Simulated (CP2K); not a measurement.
# C3H4 (propyne) at PM6

What is the vertical singlet–triplet gap of C3H4 (propyne) at PM6? 

The calculation is run with CP2K 2026.2.

8 further runs of the same task are left out: 4 that didn't finish, 4 set aside as unsound or not needed.

**Experimental background.**

From NIST CCCBDB, for the gas: dipole moment 0.78 D.

The results are compared with them further down.

## (1) The structure to begin with

C3H4 has 7 atoms, charge 0, and is taken as a singlet. As SMILES, `C#CC`. Geometry: relaxed at PBE0-D4/def2-TZVP.

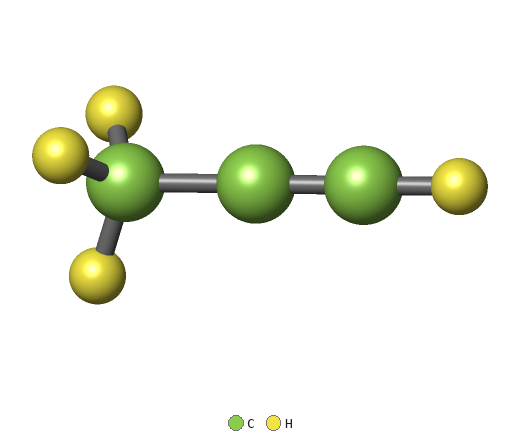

Viewed from a chosen angle; carbon green, hydrogen yellow.

## (2) A single-point energy at PM6

Input file qs.inp:

```
&GLOBAL
  PROJECT_NAME qs
  RUN_TYPE ENERGY
  PRINT_LEVEL MEDIUM
&END GLOBAL

&FORCE_EVAL
  METHOD Quickstep
  &DFT
    &QS
      METHOD PM6
      EPS_DEFAULT 1.0E-10
      &SE
        &COULOMB
          CUTOFF [angstrom] 50
          RC_RANGE [angstrom] 0
        &END COULOMB
        &EXCHANGE
          CUTOFF [angstrom] 50
          RC_RANGE [angstrom] 0
        &END EXCHANGE
      &END SE
    &END QS
    &POISSON
      PERIODIC NONE
      POISSON_SOLVER ANALYTIC
    &END POISSON
    &SCF
      SCF_GUESS ATOMIC
      EPS_SCF 1.0E-06
      MAX_SCF 100
      ADDED_MOS 4
      &DIAGONALIZATION
        ALGORITHM STANDARD
      &END DIAGONALIZATION
      &MIXING
        METHOD DIRECT_P_MIXING
        ALPHA 0.4
      &END MIXING
    &END SCF
    &PRINT
      &MOMENTS
        PERIODIC F
        REFERENCE COM
        MAX_MOMENT 1
      &END MOMENTS
      &MO ON
        ENERGIES T
        OCCUPATION_NUMBERS T
        NDIGITS 6
        &EACH
          QS_SCF 0
        &END EACH
        ADD_LAST NUMERIC
      &END MO
      &HIRSHFELD OFF
      &END HIRSHFELD
    &END PRINT
  &END DFT
  &SUBSYS
    &CELL
      ABC 13.7 12.2 12.6
      PERIODIC NONE
    &END CELL
    &COORD
      C     -1.347190    -0.669570    -0.791960
      C     -0.396330    -0.196990    -0.233110
      C      0.752130     0.373790     0.442180
      H     -2.190260    -1.088470    -1.287720
      H      1.261230     1.096880    -0.199350
      H      0.449670     0.887820     1.357540
      H      1.470770    -0.403460     0.712420
    &END COORD
    &TOPOLOGY
      &CENTER_COORDINATES
      &END CENTER_COORDINATES
    &END TOPOLOGY
  &END SUBSYS
&END FORCE_EVAL
```

The run is started by

```console
OMP_NUM_THREADS=1 cp2k.psmp -i qs.inp -o qs.out
```

Standard output, cut to the lines that bear on the results:

```text
CP2K| version string:                                       CP2K version 2026.2
[...]
 GLOBAL| Method name                                                        CP2K
[...]
 GLOBAL| Run type                                                         ENERGY
[...]
                             - Atoms:                                          7
[...]
                             - Spherical basis functions:                     16
[...]
 Number of electrons:                                                         16
[...]
     1 P_Mix/Diag. 0.40E+00    0.0     0.75004227       -10.5789042612 -1.06E+01
[...]
    14 DIIS/Diag.  0.42E-06    0.0     0.00000077       -15.4487986945 -2.07E-10
  *** SCF run converged in    14 steps ***
  Core-core repulsion energy [eV]:                            737.97332261050133
  Core Hamiltonian energy [eV]:                              -670.01159599866560
  Two-electron integral energy [eV]:                         -976.68983602170272
  Electronic energy [eV]:                                   -1158.35651400951701
  Total energy [eV]:                                         -420.38319139901569
  Atomic reference energy [eV]:                               421.86147107930441
  Heat of formation [kcal/mol]:                                34.08994197716257
[...]
 SE_DIPOLE| Moment [Debye]         -0.85545699      -0.42528225      -0.50281073
 SE_DIPOLE| Derivative [a.u.]       0.00000000       0.00000000       0.00000000
 ENERGY| Total FORCE_EVAL ( QS ) energy [hartree]            -15.448798694511407
[...]
```

Wall time 0.28 s (1 thread of Arm Neoverse V1, shared host).

## (3) The triplet, same level

Input file qs.inp:

```
&FORCE_EVAL
  METHOD QUICKSTEP
  &DFT
    MULTIPLICITY 3
    UKS T
    &QS
      METHOD PM6
      EPS_DEFAULT 1.0E-10
      &SE
        &COULOMB
          CUTOFF [angstrom] 50
          RC_RANGE [angstrom] 0
        &END
        &EXCHANGE
          CUTOFF [angstrom] 50
          RC_RANGE [angstrom] 0
        &END
      &END
    &END
    &POISSON
      PERIODIC NONE
      POISSON_SOLVER ANALYTIC
    &END
    &SCF
      SCF_GUESS ATOMIC
      EPS_SCF 1.0E-06
      MAX_SCF 100
      ADDED_MOS 4
      &DIAGONALIZATION
        ALGORITHM STANDARD
      &END
      &MIXING
        METHOD DIRECT_P_MIXING
        ALPHA 0.4
      &END
    &END
    &PRINT
      &MOMENTS
        PERIODIC F
        REFERENCE COM
        MAX_MOMENT 1
      &END
      &MO ON
        ENERGIES T
        OCCUPATION_NUMBERS T
        NDIGITS 6
        &EACH
          QS_SCF 0
        &END
        ADD_LAST NUMERIC
      &END
      &HIRSHFELD OFF
      &END
    &END
  &END
  &SUBSYS
    &CELL
      ABC 13.7 12.2 12.6
      PERIODIC NONE
    &END
    &COORD
      C     -1.347190    -0.669570    -0.791960
      C     -0.396330    -0.196990    -0.233110
      C      0.752130     0.373790     0.442180
      H     -2.190260    -1.088470    -1.287720
      H      1.261230     1.096880    -0.199350
      H      0.449670     0.887820     1.357540
      H      1.470770    -0.403460     0.712420
    &END
    &TOPOLOGY
      &CENTER_COORDINATES
      &END
    &END
  &END
&END
&GLOBAL
  PROJECT qs
  RUN_TYPE ENERGY
  PRINT_LEVEL MEDIUM
&END
```

The run is started by

```console
OMP_NUM_THREADS=1 cp2k.psmp qs.inp > qs.out
```

Standard output, cut to the lines that bear on the results:

```text
CP2K| version string:                                       CP2K version 2026.2
[...]
 GLOBAL| Method name                                                        CP2K
[...]
 GLOBAL| Run type                                                         ENERGY
[...]
                             - Atoms:                                          7
[...]
                             - Spherical basis functions:                     16
[...]
 Number of electrons:                                                          9
[...]
     1 P_Mix/Diag. 0.40E+00    0.0     0.34317947       -10.5789042612 -1.06E+01
[...]
    22 DIIS/Diag.  0.77E-06    0.0     0.00000082       -15.3150141684 -1.14E-11
  *** SCF run converged in    22 steps ***
  Core-core repulsion energy [eV]:                            737.97332261050133
  Core Hamiltonian energy [eV]:                              -665.65209639496481
  Two-electron integral energy [eV]:                         -978.12791104338373
  Electronic energy [eV]:                                   -1154.71605191665662
  Total energy [eV]:                                         -416.74272930615541
  Atomic reference energy [eV]:                               421.86147107930441
  Heat of formation [kcal/mol]:                               118.04099885120840
[...]
 SE_DIPOLE| Moment [Debye]         -0.83900348      -0.41197539      -0.52253158
 SE_DIPOLE| Derivative [a.u.]       0.00000000       0.00000000       0.00000000
 ENERGY| Total FORCE_EVAL ( QS ) energy [hartree]            -15.315014168445007
[...]
```

Run time: 0.3 s. Hardware: 1 thread of Arm Neoverse V1, shared host.

## (4) Outcome

Level: PM6.

| quantity | value |
| --- | --- |
| singlet: total energy | -15.44880 Eh |
| singlet: dipole moment | 1.08 D |
| singlet: HOMO energy | -10.78 eV |
| singlet: LUMO energy | 1.94 eV |
| singlet: HOMO–LUMO gap | 12.72 eV |
| singlet: heat of formation | 34.1 kcal/mol |
| triplet: total energy | -15.31501 Eh |
| triplet: dipole moment | 1.07 D |
| triplet: HOMO energy (highest over α and β) | -7.25 eV |
| triplet: LUMO energy (lowest over α and β) | -1.70 eV |
| triplet: heat of formation | 118.0 kcal/mol |
| vertical energy of the triplet above the singlet | 3.640 eV |

**Reading.** At this shape the triplet lies 3.64 eV (351 kJ/mol) above the singlet. The measured dipole moment is 0.78 D (NIST CCCBDB); the computed value is 0.30 D (38 %) too high.
